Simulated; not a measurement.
## V₂O₅: geometry relaxation (part 1 of 3)

The run: geometry relaxation of V₂O₅ (Pmn2₁, 14 atoms in the cell). Method and program: DFT, PBE, plane-wave PAW, default files, scalar-relativistic, frozen cores, no spin polarisation.

The structure derives from an entry of the Crystallography Open Database. It belongs to a series of runs on one base structure; here: ions relaxed at fixed cell. Figures and captions count atoms from 1; the log counts them from 0 in places.

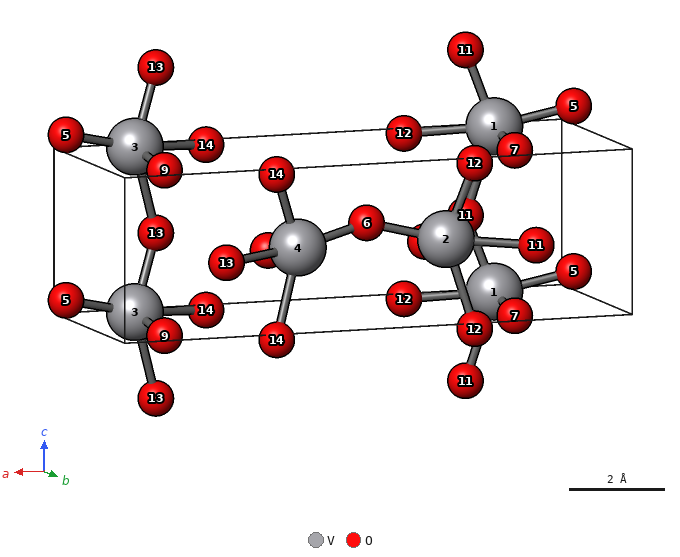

**Figure 1.** The starting structure (ball-and-stick view of the cell of the calculation, seen at an oblique angle; bonded neighbours outside the cell are drawn too; atoms are numbered from 1 in the order of the input). Near neighbours in the crystal (not all of them lie inside the picture): V has 5 O at 1.58 to 2.01 Å; O has 2 V at 1.75 Å; O has 1 V at 1.58 Å; O has 3 V at 1.75 to 2.01 Å.

**Input file**
```yaml
crystal:
  lattice:
    - [11.48, 0.0, 0.0]
    - [0.0, 4.36, 0.0]
    - [0.0, 0.0, 3.555]
  atoms:
    - { symbol: V, position: [0.146, 0.095, 0.0] }
    - { symbol: V, position: [0.354, 0.905, 0.5] }
    - { symbol: V, position: [0.854, 0.095, 0.0] }
    - { symbol: V, position: [0.646, 0.905, 0.5] }
    - { symbol: O, position: [0.0, 0.17, 0.11] }
    - { symbol: O, position: [0.5, 0.83, 0.61] }
    - { symbol: O, position: [0.155, 0.45, 0.92] }
    - { symbol: O, position: [0.345, 0.55, 0.42] }
    - { symbol: O, position: [0.845, 0.45, 0.92] }
    - { symbol: O, position: [0.655, 0.55, 0.42] }
    - { symbol: O, position: [0.195, 0.04, 0.46] }
    - { symbol: O, position: [0.305, 0.96, 0.96] }
    - { symbol: O, position: [0.805, 0.04, 0.46] }
    - { symbol: O, position: [0.695, 0.96, 0.96] }
kpoints:
  mp_grid: { grid: [2, 5, 6] }
scf:
  occupations: { method: fermi_dirac, width: 0.02 }
hamiltonian:
  xc: pbe
  pseudopotentials: { kind: paw, frozen_core: stored }
output:
  forces: true
  stress: true
  populations: true
  efg: { quadrupole_moments_barn: { V: -0.052, O: -0.02558 } }
relax:
  f_tol: 0.02
  max_steps: 60
```

Command:
```bash
dft run input.yaml --threads 1 --pin off --max-ram 3072MiB --backend cpu --events-out ev --progress --plain --runs-dir out
```

**The program's output**
```
Warning: output.stress: scf.convergence.dr2_threshold = 1e-7 eV (the SCF's general default) is looser than the 1.4e-9 eV advised for a printed stress (1e-10 eV for each atom of the cell: 14). What an SCF threshold leaves in a stress goes as its square root, and in the free energy as the threshold itself, and one threshold admits the most on a small cell: of the crystals measured, under no hybrid functional and no lock of the moments, on runs that ended without the residual-converged pass, on stresses that held no estimate of that error, the worst erred by over 100 MPa in a component at 1e-7 eV an atom and by under 5 at 1e-10. Every solve of this run answers to scf.convergence.dr2_threshold, and the tensor of one is reported: a single SCF on the reported geometry and on this run's grids (its basis.xc_grid and basis.ecutrho_ratio typed), with scf.convergence.dr2_threshold at 1.4e-9 eV or tighter, prints it and tightens no other solve. Else set scf.convergence.dr2_threshold to 1.4e-9 eV or tighter. The threshold is an SCF's pass mark: one that does not reach it within its budget of iterations ends unconverged, or closes short of it on a stop that the run arms, and scf.convergence.dr2_threshold's page says what that costs each kind of run
Engine: dft, x86_64-unknown-linux-gnu
Pseudopotentials: kind: paw
Pseudopotential: V, paw, valence charge 13, recommended cutoff 420 eV (normal), V.paw
Pseudopotential: O, paw, valence charge 6, recommended cutoff 420 eV (normal), O.paw
Functional definition: PBE
  parameter kappa = 0.804
  parameter beta = 0.06672455060314922
  exchange = pbe_x(kappa = kappa, mu = beta*pi^2/3)
  correlation = pbe_c(beta = beta)
Crystal: 14 atoms, lattice volume = 177.938 Å³
Basis set: ecut = 420 eV, 3467 PW (Γ), exchange–correlation on 160×60×48 points (8 copies of the dense FFT grid, shifted against one another)
Bands: 70, of which v1, the nominal top of the filled ones, is band 56 counted from 1 (55 counted from 0)
Symmetry: 4 space group operations
Space group: Pmn21 (ITA 31), of the structure as read, at distance tolerance 5.6e-5 Å
k-points: 24 of 60 (time reversal used)
Non-local potential: V, projectors of the file, l = 0: 3, l = 1: 2, l = 2: 3, l = 3: 1
Non-local potential: O, projectors of the file, l = 0: 2, l = 1: 2, l = 2: 1
PAW form: soft (Blöchl's): semilocal exchange-correlation on the pseudo side does not see the compensation charge
PAW one-centre angular grid: V, 590 points (default); XC on 64 Gauss nodes
PAW one-centre angular grid: O, 110 points (default); XC on 64 Gauss nodes
Initial density: superposition of atomic densities (neutral atoms: chi_scale 0, normalization atom), corrected by the library's trained network
Initial wavefunctions: pseudopotential atomic-orbital guess
Functional: x = pbe(κ = 0.804, μ = 0.2195149727645171), c = pbe(β = 0.06672455060314922)
SCF iter   1: F=—  HF=-17325.822110 eV  |F-HF|=—  |Δ(HF+E_count)|=         —  Δρ=1.39e-2  dr2=3.06e-1  ethr=1.77e-3  ⟨swp⟩=5.2  Hψ=5941  notcnv=0  defer=24
preconditioner: auto → Resta (q_TF=auto, 2.526 Å⁻¹)  ε∞=7.6  [insulator: Δε(μ)=1.802 eV  Ē_g=9.682 eV  σ=0.020 eV  W_gap=1.00  n_scr=48 (ndim 8)  ℏωp=24.9 eV  f_vac=0.192  D(μ)=0.00/eV (n_scr^D=0)  ε∞_Penn≈7.6]
SCF iter   2: F=—  HF=-17325.817161 eV  |F-HF|=—  |Δ(HF+E_count)|=   4.95e-3  Δρ=1.45e-2  dr2=3.30e-1  ethr=2.74e-4  ⟨swp⟩=2.1  Hψ=2814  notcnv=0  defer=212
SCF iter   3: F=—  HF=-17325.781243 eV  |F-HF|=—  |Δ(HF+E_count)|=   3.59e-2  Δρ=4.44e-3  dr2=2.43e-2  ethr=2.74e-4  ⟨swp⟩=2.0  Hψ=2312  notcnv=0  defer=212
SCF iter   4: F=—  HF=-17325.779853 eV  |F-HF|=—  |Δ(HF+E_count)|=   1.39e-3  Δρ=1.93e-3  dr2=4.60e-3  ethr=2.17e-5  ⟨swp⟩=2.0  Hψ=2130  notcnv=0  defer=212
SCF iter   5: F=—  HF=-17325.779890 eV  |F-HF|=—  |Δ(HF+E_count)|=   3.72e-5  Δρ=4.85e-4  dr2=4.52e-4  ethr=4.11e-6  ⟨swp⟩=2.0  Hψ=2336  notcnv=0  defer=212
SCF iter   6: F=—  HF=-17325.780212 eV  |F-HF|=—  |Δ(HF+E_count)|=   3.22e-4  Δρ=2.07e-4  dr2=9.88e-5  ethr=4.04e-7  ⟨swp⟩=2.0  Hψ=2193  notcnv=0  defer=212
SCF iter   7: F=—  HF=-17325.780265 eV  |F-HF|=—  |Δ(HF+E_count)|=   5.30e-5  Δρ=1.26e-4  dr2=3.41e-5  ethr=8.82e-8  ⟨swp⟩=2.0  Hψ=2276  notcnv=0  defer=212
SCF iter   8: F=-17325.780277 eV  HF=-17325.780277 eV  |F-HF|=8.72e-7  |Δ(HF+E_count)|=   1.13e-5  Δρ=5.18e-5  dr2=6.75e-6  ethr=8.93e-9  ⟨swp⟩=2.5  Hψ=5370  notcnv=0
SCF 1 converged in 8 iterations: F = -17325.780277 eV  dr2 = 6.75e-6
  greatest PAW one-centre occupation: 1.000 electrons in one spin orbital (limit 2), on the V atom at site 3 (counted from 0), in its partial waves of l = 0
relax step   1: F+E_penalty+E_count = -17325.78027739 eV  Δ(F+E_penalty+E_count) = +0.000e0 eV  max|allowed force component| = 3.670e0 eV/Å  Δτ_max = 0.0000 Å  (8 SCF iters, dr2 threshold 1.00e-5 eV, accepted)
Initial density: handed on by an earlier stage of this run
Initial wavefunctions: those handed on with the density
iter 1 solved again at ethr=1.60e-3 eV; its pass at ethr=3.10e-3 eV (dr2=1.79e0 eV) is discarded
SCF iter   1: F=—  HF=-17328.744231 eV  |F-HF|=—  |Δ(HF+E_count)|=         —  Δρ=3.32e-2  dr2=1.79e0  ethr=1.60e-3  ⟨swp⟩=1.0  Hψ=6668  notcnv=0  defer=23
preconditioner: auto → Resta (q_TF=auto, 2.526 Å⁻¹)  ε∞=7.6  [insulator: Δε(μ)=1.996 eV  Ē_g=9.664 eV  σ=0.020 eV  W_gap=1.00  n_scr=48 (ndim 8)  ℏωp=24.9 eV  f_vac=0.196  D(μ)=0.00/eV (n_scr^D=0)  ε∞_Penn≈7.6]
SCF iter   2: F=—  HF=-17328.736189 eV  |F-HF|=—  |Δ(HF+E_count)|=   8.04e-3  Δρ=3.30e-2  dr2=1.68e0  ethr=1.60e-3  ⟨swp⟩=2.6  Hψ=2444  notcnv=0  defer=23
SCF iter   3: F=—  HF=-17328.559676 eV  |F-HF|=—  |Δ(HF+E_count)|=   1.77e-1  Δρ=1.17e-2  dr2=1.45e-1  ethr=1.50e-3  ⟨swp⟩=2.0  Hψ=2068  notcnv=0  defer=212
SCF iter   4: F=—  HF=-17328.557901 eV  |F-HF|=—  |Δ(HF+E_count)|=   1.77e-3  Δρ=5.19e-3  dr2=2.76e-2  ethr=1.29e-4  ⟨swp⟩=2.0  Hψ=2312  notcnv=0  defer=212
SCF iter   5: F=—  HF=-17328.557167 eV  |F-HF|=—  |Δ(HF+E_count)|=   7.34e-4  Δρ=1.22e-3  dr2=2.78e-3  ethr=2.47e-5  ⟨swp⟩=2.0  Hψ=2281  notcnv=0  defer=212
SCF iter   6: F=—  HF=-17328.557504 eV  |F-HF|=—  |Δ(HF+E_count)|=   3.36e-4  Δρ=7.70e-4  dr2=1.25e-3  ethr=2.48e-6  ⟨swp⟩=2.0  Hψ=2360  notcnv=0  defer=212
SCF iter   7: F=—  HF=-17328.557398 eV  |F-HF|=—  |Δ(HF+E_count)|=   1.06e-4  Δρ=3.84e-4  dr2=3.62e-4  ethr=1.11e-6  ⟨swp⟩=2.0  Hψ=2386  notcnv=0  defer=212
SCF iter   8: F=—  HF=-17328.557388 eV  |F-HF|=—  |Δ(HF+E_count)|=   9.20e-6  Δρ=1.27e-4  dr2=3.82e-5  ethr=8.93e-8  ⟨swp⟩=3.0  Hψ=5503  notcnv=0
SCF iter   9: F=-17328.557398 eV  HF=-17328.557398 eV  |F-HF|=1.97e-7  |Δ(HF+E_count)|=   9.22e-6  Δρ=4.54e-5  dr2=5.30e-6  ethr=3.41e-8  ⟨swp⟩=3.0  Hψ=4368  notcnv=0
SCF 2 converged in 9 iterations: F = -17328.557398 eV  dr2 = 5.30e-6
relax step   2: F+E_penalty+E_count = -17328.55739791 eV  Δ(F+E_penalty+E_count) = -2.777e0 eV  max|allowed force component| = 2.238e0 eV/Å  Δτ_max = 0.1979 Å  (9 SCF iters, dr2 threshold 1.00e-4 eV, accepted)
iter 1 solved again at ethr=5.66e-4 eV; its pass at ethr=3.10e-3 eV (dr2=6.34e-1 eV) is discarded
SCF iter   1: F=—  HF=-17330.238736 eV  |F-HF|=—  |Δ(HF+E_count)|=         —  Δρ=2.13e-2  dr2=6.35e-1  ethr=5.66e-4  ⟨swp⟩=1.0  Hψ=6092  notcnv=0  defer=71
preconditioner: auto → Resta (q_TF=auto, 2.526 Å⁻¹)  ε∞=7.8  [insulator: Δε(μ)=1.785 eV  Ē_g=9.565 eV  σ=0.020 eV  W_gap=1.00  n_scr=48 (ndim 8)  ℏωp=24.9 eV  f_vac=0.186  D(μ)=0.00/eV (n_scr^D=0)  ε∞_Penn≈7.8]
SCF iter   2: F=—  HF=-17330.204359 eV  |F-HF|=—  |Δ(HF+E_count)|=   3.44e-2  Δρ=1.78e-2  dr2=4.84e-1  ethr=5.66e-4  ⟨swp⟩=2.1  Hψ=2432  notcnv=0  defer=71
SCF iter   3: F=—  HF=-17330.156857 eV  |F-HF|=—  |Δ(HF+E_count)|=   4.75e-2  Δρ=8.25e-3  dr2=9.52e-2  ethr=4.33e-4  ⟨swp⟩=2.0  Hψ=2128  notcnv=0  defer=192
SCF iter   4: F=—  HF=-17330.148503 eV  |F-HF|=—  |Δ(HF+E_count)|=   8.35e-3  Δρ=4.09e-3  dr2=2.40e-2  ethr=8.50e-5  ⟨swp⟩=2.0  Hψ=2290  notcnv=0  defer=219
SCF iter   5: F=—  HF=-17330.145073 eV  |F-HF|=—  |Δ(HF+E_count)|=   3.43e-3  Δρ=1.02e-3  dr2=2.21e-3  ethr=2.14e-5  ⟨swp⟩=2.0  Hψ=2324  notcnv=0  defer=219
SCF iter   6: F=—  HF=-17330.145107 eV  |F-HF|=—  |Δ(HF+E_count)|=   3.48e-5  Δρ=4.52e-4  dr2=4.17e-4  ethr=1.98e-6  ⟨swp⟩=2.0  Hψ=2179  notcnv=0  defer=219
SCF iter   7: F=—  HF=-17330.145103 eV  |F-HF|=—  |Δ(HF+E_count)|=   4.50e-6  Δρ=2.33e-4  dr2=1.26e-4  ethr=3.73e-7  ⟨swp⟩=2.1  Hψ=2397  notcnv=0  defer=219
SCF iter   8: F=-17330.145122 eV  HF=-17330.145115 eV  |F-HF|=6.82e-6  |Δ(HF+E_count)|=   1.24e-5  Δρ=6.70e-5  dr2=1.43e-5  ethr=8.93e-8  ⟨swp⟩=2.1  Hψ=4813  notcnv=0
SCF 3 converged in 8 iterations: F = -17330.145122 eV  dr2 = 1.43e-5
relax step   3: F+E_penalty+E_count = -17330.14512205 eV  Δ(F+E_penalty+E_count) = -1.588e0 eV  max|allowed force component| = 1.160e0 eV/Å  Δτ_max = 0.1949 Å  (8 SCF iters, dr2 threshold 1.00e-4 eV, accepted)
iter 1 solved again at ethr=1.44e-4 eV; its pass at ethr=3.10e-3 eV (dr2=1.62e-1 eV) is discarded
SCF iter   1: F=—  HF=-17330.924243 eV  |F-HF|=—  |Δ(HF+E_count)|=         —  Δρ=1.24e-2  dr2=1.62e-1  ethr=1.44e-4  ⟨swp⟩=1.6  Hψ=5590  notcnv=0  defer=200
preconditioner: auto → Resta (q_TF=auto, 2.526 Å⁻¹)  ε∞=7.8  [insulator: Δε(μ)=1.799 eV  Ē_g=9.534 eV  σ=0.020 eV  W_gap=1.00  n_scr=48 (ndim 8)  ℏωp=24.9 eV  f_vac=0.174  D(μ)=0.00/eV (n_scr^D=0)  ε∞_Penn≈7.8]
SCF iter   2: F=—  HF=-17330.896920 eV  |F-HF|=—  |Δ(HF+E_count)|=   2.73e-2  Δρ=6.73e-3  dr2=5.88e-2  ethr=1.44e-4  ⟨swp⟩=2.2  Hψ=2100  notcnv=0  defer=200
SCF iter   3: F=—  HF=-17330.891296 eV  |F-HF|=—  |Δ(HF+E_count)|=   5.62e-3  Δρ=5.07e-3  dr2=4.73e-2  ethr=5.25e-5  ⟨swp⟩=2.2  Hψ=2271  notcnv=0  defer=200
SCF iter   4: F=—  HF=-17330.887147 eV  |F-HF|=—  |Δ(HF+E_count)|=   4.15e-3  Δρ=3.27e-3  dr2=1.92e-2  ethr=4.22e-5  ⟨swp⟩=2.1  Hψ=2487  notcnv=0  defer=200
SCF iter   5: F=—  HF=-17330.884792 eV  |F-HF|=—  |Δ(HF+E_count)|=   2.35e-3  Δρ=7.09e-4  dr2=7.68e-4  ethr=1.71e-5  ⟨swp⟩=2.0  Hψ=2368  notcnv=0  defer=200
SCF iter   6: F=—  HF=-17330.884910 eV  |F-HF|=—  |Δ(HF+E_count)|=   1.18e-4  Δρ=3.04e-4  dr2=1.86e-4  ethr=6.86e-7  ⟨swp⟩=2.0  Hψ=2092  notcnv=0  defer=200
SCF iter   7: F=—  HF=-17330.884921 eV  |F-HF|=—  |Δ(HF+E_count)|=   1.03e-5  Δρ=1.51e-4  dr2=5.21e-5  ethr=8.93e-8  ⟨swp⟩=2.2  Hψ=5421  notcnv=0
SCF iter   8: F=-17330.884935 eV  HF=-17330.884932 eV  |F-HF|=2.92e-6  |Δ(HF+E_count)|=   1.15e-5  Δρ=4.10e-5  dr2=4.33e-6  ethr=4.65e-8  ⟨swp⟩=3.0  Hψ=4083  notcnv=0
SCF 4 converged in 8 iterations: F = -17330.884935 eV  dr2 = 4.33e-6
  greatest PAW one-centre occupation: 1.000 electrons in one spin orbital (limit 2), on the V atom at site 2 (counted from 0), in its partial waves of l = 0
relax step   4: F+E_penalty+E_count = -17330.88493509 eV  Δ(F+E_penalty+E_count) = -7.398e-1 eV  max|allowed force component| = 6.260e-1 eV/Å  Δτ_max = 0.1949 Å  (8 SCF iters, dr2 threshold 1.00e-4 eV, accepted)
SCF iter   1: F=—  HF=-17331.217570 eV  |F-HF|=—  |Δ(HF+E_count)|=         —  Δρ=1.56e-2  dr2=2.73e-1  ethr=1.73e-3  ⟨swp⟩=4.2  Hψ=3839  notcnv=0  defer=188
preconditioner: auto → Resta (q_TF=auto, 2.526 Å⁻¹)  ε∞=7.8  [insulator: Δε(μ)=1.812 eV  Ē_g=9.538 eV  σ=0.020 eV  W_gap=1.00  n_scr=48 (ndim 8)  ℏωp=24.9 eV  f_vac=0.165  D(μ)=0.00/eV (n_scr^D=0)  ε∞_Penn≈7.8]
SCF iter   2: F=—  HF=-17331.207738 eV  |F-HF|=—  |Δ(HF+E_count)|=   9.83e-3  Δρ=1.16e-2  dr2=1.88e-1  ethr=2.44e-4  ⟨swp⟩=2.0  Hψ=2586  notcnv=0  defer=193
SCF iter   3: F=—  HF=-17331.191463 eV  |F-HF|=—  |Δ(HF+E_count)|=   1.63e-2  Δρ=6.48e-3  dr2=5.04e-2  ethr=1.68e-4  ⟨swp⟩=2.0  Hψ=2344  notcnv=0  defer=193
SCF iter   4: F=—  HF=-17331.188985 eV  |F-HF|=—  |Δ(HF+E_count)|=   2.48e-3  Δρ=3.26e-3  dr2=1.46e-2  ethr=4.50e-5  ⟨swp⟩=2.0  Hψ=2376  notcnv=0  defer=193
SCF iter   5: F=—  HF=-17331.187371 eV  |F-HF|=—  |Δ(HF+E_count)|=   1.61e-3  Δρ=7.02e-4  dr2=8.67e-4  ethr=1.30e-5  ⟨swp⟩=2.0  Hψ=2385  notcnv=0  defer=193
SCF iter   6: F=—  HF=-17331.187464 eV  |F-HF|=—  |Δ(HF+E_count)|=   9.33e-5  Δρ=3.15e-4  dr2=1.96e-4  ethr=7.74e-7  ⟨swp⟩=2.0  Hψ=2366  notcnv=0  defer=193
SCF iter   7: F=—  HF=-17331.187461 eV  |F-HF|=—  |Δ(HF+E_count)|=   3.35e-6  Δρ=1.28e-4  dr2=3.46e-5  ethr=8.93e-8  ⟨swp⟩=2.1  Hψ=5411  notcnv=0
SCF iter   8: F=-17331.187472 eV  HF=-17331.187468 eV  |F-HF|=3.53e-6  |Δ(HF+E_count)|=   7.73e-6  Δρ=4.36e-5  dr2=3.95e-6  ethr=3.09e-8  ⟨swp⟩=3.0  Hψ=4080  notcnv=0
SCF 5 converged in 8 iterations: F = -17331.187472 eV  dr2 = 3.95e-6
relax step   5: F+E_penalty+E_count = -17331.18747177 eV  Δ(F+E_penalty+E_count) = -3.025e-1 eV  max|allowed force component| = 3.012e-1 eV/Å  Δτ_max = 0.2000 Å  (8 SCF iters, dr2 threshold 1.00e-4 eV, accepted)
```

The run behind this (14 atoms in its input) took 56 s on one thread of AMD EPYC 9R45 (Zen 5), with a peak memory of 0.62 GiB. The host was shared, and the program was a development build.
